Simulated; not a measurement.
**CH5FO2Zr: Born-Oppenheimer dynamics**

What does CH5FO2Zr do in its first 30 fs with a Langevin thermostat, with the temperature set to 700 K?

Computed with an electronic-structure code, Gaussian basis. Level: BLYP/def2-SVP with D3(BJ) with three-body dispersion.

1 further run of the same task is left out (for a known fault of the program). Runs told in other sessions of the task aren't counted.

## 1. The geometry

The geometry comes from an earlier relaxation with PBE0-D4 in a triple-zeta def2 set; it is a stationary point, not always the lowest conformer. Zr takes the def2 core potential; no spin-orbit term is included.

SMILES `[CH3][Zr]([OH])([OH])[F]`, 10 atoms, charge 0, spin multiplicity 1.

Atoms are counted from 1 here; the program's logs count them from 0.

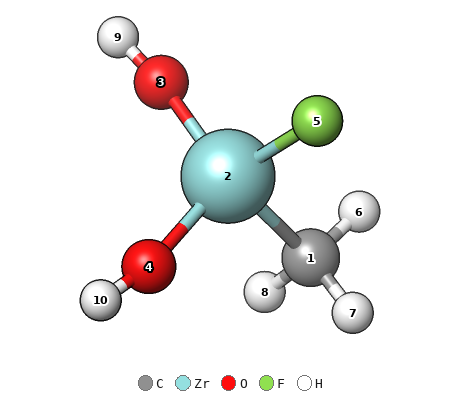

The geometry (carbon grey, zirconium light teal, oxygen red, fluorine green, hydrogen white); atoms are numbered from 1 in the order of the file.

## 2. Dynamics

Contents of in.yaml:

```yaml
crystal:
  periodic: [false, false, false]
  atoms:
    - {symbol: C, position_ang: [-1.449159, -0.494641, -0.413126]}
    - {symbol: Zr, position_ang: [0.407394, 0.534342, 0.251683]}
    - {symbol: O, position_ang: [1.058324, -0.483477, 1.738106]}
    - {symbol: O, position_ang: [1.567118, 0.543386, -1.272622]}
    - {symbol: F, position_ang: [-0.102057, 2.308058, 0.770840]}
    - {symbol: H, position_ang: [-2.186057, -0.537485, 0.396988]}
    - {symbol: H, position_ang: [-1.908930, 0.030806, -1.257925]}
    - {symbol: H, position_ang: [-1.245036, -1.522555, -0.732111]}
    - {symbol: H, position_ang: [1.567840, -0.925953, 2.409989]}
    - {symbol: H, position_ang: [2.290563, 0.547500, -1.891811]}
basis:
  gaussian: {orbitals: def2-SVP}
hamiltonian: {xc: {name: BLYP}, dispersion: d3bjatm}
md: {timestep: 1 fs, n_steps: 30, ensemble: nvt_langevin, temperature: 700, initial_velocities: maxwell_boltzmann, friction: 0.01, seed: 788}
```

Run with:

```sh
> dft run in.yaml --threads 4 --pin off --events-out ev --progress --plain --max-ram 10444MiB
```

Output:

```text
Functional definition: BLYP
  name "BLYP"
  cite "Becke, Phys. Rev. A 38, 3098 (1988) doi:10.1103/PhysRevA.38.3098"
  cite "Lee, Yang & Parr, Phys. Rev. B 37, 785 (1988) doi:10.1103/PhysRevB.37.785"
  parameter beta = 0.0042
  parameter a = 0.04918
  parameter b = 0.132
  parameter c = 0.2533
  parameter d = 0.349
  exchange = b88_x(beta = beta)
  correlation = lyp_c(a = a, b = b, c = c, d = d)
1160 factors; their error is unknown
mean field evaluation 1: about -9183.9043 eV, gradient 1.1e2 eV
mean field evaluation 2: about -9003.7278 eV, gradient 3.0e2 eV
mean field evaluation 4: about -9205.5873 eV, gradient 3.0e1 eV
mean field evaluation 8: about -9207.4346 eV, gradient 3.2e-1 eV
mean field evaluation 16: about -9207.3990 eV, gradient 2.3e-3 eV
mean field -9207.39903926 eV, -338.3656736936 hartree, gradient 2.8e-5 eV, S^2 0.000000; 0 other end points of the search recorded, 0 dependent functions left out
the calculation of the forces begins
reference -9207.39949933 eV, -338.3656906008 hartree; 24, 24 occupied and 88, 88 virtual orbitals, 1160 factors
md step     0: t =     0.00 fs  T =   630.0 K  F+E_penalty+E_count = -9207.77951722 eV  E_kin = 0.814338 eV  (31 SCF iters)
these checks for a lower state are left out or cut short: starts, cluster_reference, orbital_swaps, neighbouring_geometries, increment
1160 factors; their error is unknown
mean field -9207.29191623 eV, -338.3617369948 hartree, gradient 8.7e-6 eV, S^2 0.000000; 0 other end points of the search recorded, 0 dependent functions left out
the calculation of the forces begins
reference -9207.29237609 eV, -338.3617538943 hartree; 24, 24 occupied and 88, 88 virtual orbitals, 1160 factors
md step     1: t =     1.00 fs  T =   495.2 K  F+E_penalty+E_count = -9207.67176676 eV  E_kin = 0.640138 eV  (33 SCF iters, 3 dispersion substeps)
these checks for a lower state are left out or cut short: starts, cluster_reference, orbital_swaps, neighbouring_geometries, increment
1160 factors; their error is unknown
mean field evaluation 32: about -9207.1246 eV, gradient 6.5e-5 eV
mean field -9207.12458318 eV, -338.3555876188 hartree, gradient 8.9e-6 eV, S^2 0.000000; 0 other end points of the search recorded, 0 dependent functions left out
the calculation of the forces begins
reference -9207.12504315 eV, -338.3556045224 hartree; 24, 24 occupied and 88, 88 virtual orbitals, 1160 factors
md step     2: t =     2.00 fs  T =   346.6 K  F+E_penalty+E_count = -9207.50380676 eV  E_kin = 0.448001 eV  (34 SCF iters, 3 dispersion substeps)
[... from here on, the SCF cycles and remarks between the steps are left out ...]
md step     3: t =     3.00 fs  T =   365.8 K  F+E_penalty+E_count = -9207.53362890 eV  E_kin = 0.472889 eV  (34 SCF iters, 3 dispersion substeps)
md step     4: t =     4.00 fs  T =   432.0 K  F+E_penalty+E_count = -9207.67984926 eV  E_kin = 0.558438 eV  (34 SCF iters, 3 dispersion substeps)
md step     5: t =     5.00 fs  T =   524.5 K  F+E_penalty+E_count = -9207.75647294 eV  E_kin = 0.677926 eV  (31 SCF iters, 3 dispersion substeps)
md step     6: t =     6.00 fs  T =   489.8 K  F+E_penalty+E_count = -9207.66423038 eV  E_kin = 0.633107 eV  (32 SCF iters, 3 dispersion substeps)
md step     7: t =     7.00 fs  T =   416.2 K  F+E_penalty+E_count = -9207.51944634 eV  E_kin = 0.537968 eV  (32 SCF iters, 3 dispersion substeps)
md step     8: t =     8.00 fs  T =   430.6 K  F+E_penalty+E_count = -9207.52195352 eV  E_kin = 0.556618 eV  (32 SCF iters, 3 dispersion substeps)
md step     9: t =     9.00 fs  T =   462.7 K  F+E_penalty+E_count = -9207.59657436 eV  E_kin = 0.598094 eV  (31 SCF iters, 3 dispersion substeps)
md step    10: t =    10.00 fs  T =   486.1 K  F+E_penalty+E_count = -9207.61956615 eV  E_kin = 0.628355 eV  (32 SCF iters, 3 dispersion substeps)
md step    11: t =    11.00 fs  T =   468.1 K  F+E_penalty+E_count = -9207.56790664 eV  E_kin = 0.605066 eV  (33 SCF iters, 3 dispersion substeps)
md step    12: t =    12.00 fs  T =   390.1 K  F+E_penalty+E_count = -9207.47293379 eV  E_kin = 0.504186 eV  (33 SCF iters, 3 dispersion substeps)
md step    13: t =    13.00 fs  T =   390.4 K  F+E_penalty+E_count = -9207.41425857 eV  E_kin = 0.504653 eV  (33 SCF iters, 3 dispersion substeps)
md step    14: t =    14.00 fs  T =   416.7 K  F+E_penalty+E_count = -9207.44082197 eV  E_kin = 0.538679 eV  (32 SCF iters, 3 dispersion substeps)
md step    15: t =    15.00 fs  T =   445.4 K  F+E_penalty+E_count = -9207.47750753 eV  E_kin = 0.575684 eV  (32 SCF iters, 3 dispersion substeps)
md step    16: t =    16.00 fs  T =   451.2 K  F+E_penalty+E_count = -9207.49244252 eV  E_kin = 0.583168 eV  (33 SCF iters, 3 dispersion substeps)
md step    17: t =    17.00 fs  T =   432.0 K  F+E_penalty+E_count = -9207.49043745 eV  E_kin = 0.558407 eV  (33 SCF iters, 3 dispersion substeps)
md step    18: t =    18.00 fs  T =   379.7 K  F+E_penalty+E_count = -9207.43276319 eV  E_kin = 0.490747 eV  (33 SCF iters, 3 dispersion substeps)
md step    19: t =    19.00 fs  T =   326.4 K  F+E_penalty+E_count = -9207.33212068 eV  E_kin = 0.421852 eV  (30 SCF iters, 3 dispersion substeps)
md step    20: t =    20.00 fs  T =   322.6 K  F+E_penalty+E_count = -9207.30103377 eV  E_kin = 0.416988 eV  (34 SCF iters, 3 dispersion substeps)
md step    21: t =    21.00 fs  T =   428.6 K  F+E_penalty+E_count = -9207.38907251 eV  E_kin = 0.553989 eV  (34 SCF iters, 3 dispersion substeps)
md step    22: t =    22.00 fs  T =   558.3 K  F+E_penalty+E_count = -9207.50569678 eV  E_kin = 0.721656 eV  (34 SCF iters, 3 dispersion substeps)
md step    23: t =    23.00 fs  T =   569.4 K  F+E_penalty+E_count = -9207.44947780 eV  E_kin = 0.735974 eV  (32 SCF iters, 3 dispersion substeps)
md step    24: t =    24.00 fs  T =   441.8 K  F+E_penalty+E_count = -9207.28018524 eV  E_kin = 0.571038 eV  (33 SCF iters, 3 dispersion substeps)
md step    25: t =    25.00 fs  T =   513.6 K  F+E_penalty+E_count = -9207.30938078 eV  E_kin = 0.663825 eV  (35 SCF iters, 3 dispersion substeps)
md step    26: t =    26.00 fs  T =   618.4 K  F+E_penalty+E_count = -9207.43153868 eV  E_kin = 0.799382 eV  (33 SCF iters, 3 dispersion substeps)
md step    27: t =    27.00 fs  T =   605.6 K  F+E_penalty+E_count = -9207.40568481 eV  E_kin = 0.782818 eV  (32 SCF iters, 3 dispersion substeps)
md step    28: t =    28.00 fs  T =   493.7 K  F+E_penalty+E_count = -9207.26525848 eV  E_kin = 0.638138 eV  (34 SCF iters, 3 dispersion substeps)
md step    29: t =    29.00 fs  T =   426.2 K  F+E_penalty+E_count = -9207.16355195 eV  E_kin = 0.550923 eV  (34 SCF iters, 3 dispersion substeps)
these checks for a lower state are left out or cut short: starts, cluster_reference, orbital_swaps, neighbouring_geometries, increment
1160 factors; their error is unknown
mean field -9206.81098171 eV, -338.3440629771 hartree, gradient 9.0e-6 eV, S^2 0.000000; 0 other end points of the search recorded, 0 dependent functions left out
the calculation of the forces begins
reference -9206.81144796 eV, -338.3440801117 hartree; 24, 24 occupied and 88, 88 virtual orbitals, 1160 factors
1160 factors; their error is unknown
mean field evaluation 256: about -9184.2960 eV, gradient 1.1e2 eV
mean field -9206.81098171 eV, -338.3440629771 hartree, gradient 1.6e-5 eV, S^2 0.000000; 1 other end points of the search recorded, 0 dependent functions left out
the calculation of the forces begins
reference -9206.81144796 eV, -338.3440801117 hartree; 24, 24 occupied and 88, 88 virtual orbitals, 1160 factors
md step    30: t =    30.00 fs  T =   477.6 K  F+E_penalty+E_count = -9207.18784831 eV  E_kin = 0.617327 eV  (31 SCF iters, 3 dispersion substeps)
Total energy: -9207.18831456 eV, -338.3579297038 hartree
Atom 0 at    -1.618066    -0.428403    -0.101825 Å, force    -1.535239    -0.901358     0.483006 eV/Å
Atom 1 at     0.368997     0.481815     0.196310 Å, force     1.904915    -1.447677     1.058276 eV/Å
Atom 2 at     1.102694    -0.354961     1.850174 Å, force     0.457532    -1.664133    -0.010580 eV/Å
Atom 3 at     1.730093     0.496111    -1.220651 Å, force     0.798740     0.256148    -0.873737 eV/Å
Atom 4 at    -0.015959     2.238912     0.661120 Å, force    -0.488638     1.903524     0.456936 eV/Å
Atom 5 at    -2.432094    -0.070070     0.720872 Å, force     1.461685    -0.497951    -1.851379 eV/Å
Atom 6 at    -1.895867    -0.184412    -1.181636 Å, force    -0.383415    -0.096435     0.845277 eV/Å
Atom 7 at    -1.595018    -1.579613    -0.026000 Å, force    -0.067349     1.063464    -0.127492 eV/Å
Atom 8 at     1.526322    -1.228056     2.180280 Å, force    -0.844185     1.927775    -0.700346 eV/Å
Atom 9 at     2.554646     0.822628    -1.691424 Å, force    -1.304047    -0.543356     0.720038 eV/Å
Dipole moment:     0.365353    -0.346076    -0.241139 e Å
```

Run time: 15 s. Hardware: 4 threads of AMD EPYC 9R45, shared host.

## 3. Frames and traces

Every 2 steps, with energies from the start:

```
time (fs)  T (K)  potential (meV)  C1–H6 (Å)
      0.0    630              0.0      1.096
      2.0    347            275.7      1.025
      4.0    432             99.7      1.079
      6.0    490            115.3      1.171
      8.0    431            257.6      1.210
     10.0    486            160.0      1.150
     12.0    390            306.6      1.048
     14.0    417            338.7      1.034
     16.0    451            287.1      1.136
     18.0    380            346.8      1.211
     20.0    323            478.5      1.189
     22.0    558            273.8      1.092
     24.0    442            499.3      1.023
     26.0    618            348.0      1.081
     28.0    494            514.3      1.177
     30.0    478            591.7      1.212
```

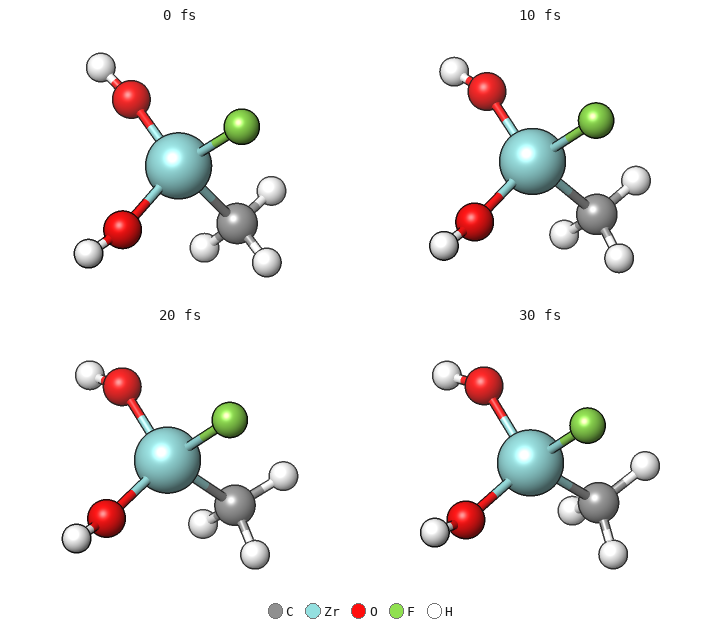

Four frames; sticks are those of the first frame.

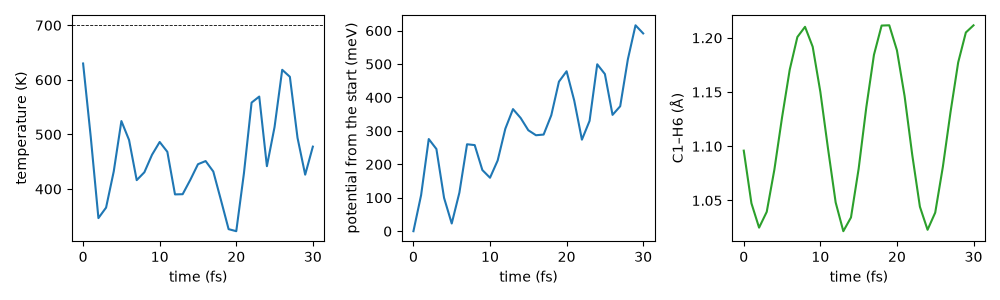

Temperature (the set value dashed), potential energy and the bond that swings most.

Positions (Å) and forces (eV/Å) at 30.0 fs:

```xyz
10

C    -1.618   -0.428   -0.102   -1.535   -0.901    0.483
Zr    0.369    0.482    0.196    1.905   -1.448    1.058
O     1.103   -0.355    1.850    0.458   -1.664   -0.011
O     1.730    0.496   -1.221    0.799    0.256   -0.874
F    -0.016    2.239    0.661   -0.489    1.904    0.457
H    -2.432   -0.070    0.721    1.462   -0.498   -1.851
H    -1.896   -0.184   -1.182   -0.383   -0.096    0.845
H    -1.595   -1.580   -0.026   -0.067    1.063   -0.127
H     1.526   -1.228    2.180   -0.844    1.928   -0.700
H     2.555    0.823   -1.691   -1.304   -0.543    0.720
```

## 4. Outcome

| quantity | value |
| --- | --- |
| length | 30 steps of 1.0 fs |
| temperature, first and last frame | 630, 478 K |
| temperature, second half | mean 468 K, from 323 to 618 K |
| swing of the potential | 616 meV |
| range of C1–H6 | 1.022 to 1.212 Å |

**Reading.** The temperature starts at 630 K and ranges from 323 to 630 K; in so small a system it swings widely. C1–H6 swings most, by 0.19 Å; no bond breaks. A run of 30 fs gives no averages.
